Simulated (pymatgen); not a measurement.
# X-ray and neutron powder patterns of NaCl

NaCl, hexagonal, space group P6̄2m (No. 189); a = 6.800 Å and c = 7.095 Å (computed by DFT). Both patterns were computed from this one structure by kinematic theory, for X-rays of 0.4592 Å and neutrons of 2.0775 Å (nuclear scattering alone). The axis Q = 4π sin θ/λ doesn’t depend on the wavelength, so lines of the same planes stand at the same place.

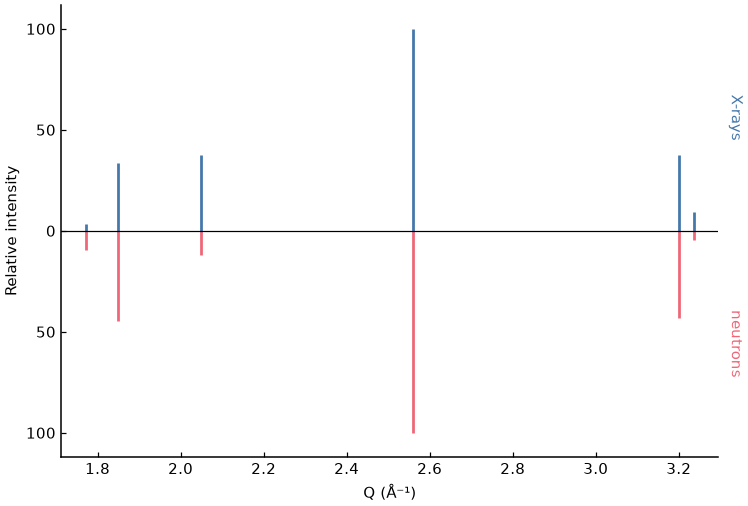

(112), at d = 2.455 Å, is the strongest line with both in the range shown. (111) goes from 37 % with X-rays to 12 % with neutrons. X-rays scatter from electrons, so Cl with 17 of them outweighs Na with 11, and the atoms' scattering falls off towards high Q. Neutrons scatter from nuclei, without such a fall-off, and with scattering lengths that have nothing to do with the number of electrons: 9.6 fm for Cl and 3.6 fm for Na. The X-ray pattern was computed with a B factor of 1.4 Å², the neutron pattern with B factors of 1.3 to 1.5 Å². Both patterns are scaled to their strongest line in the range shown; lines under about 1 % are missing. NaCl normally takes another structure (Fm3̄m).

Measured cost of the runs behind these results (pymatgen, NaCl), all on 1 thread of Arm Neoverse V1, shared host:

| run | wall time |
| --- | --- |
| X-ray powder pattern | 1.4 s |
| neutron powder pattern | 1.5 s |
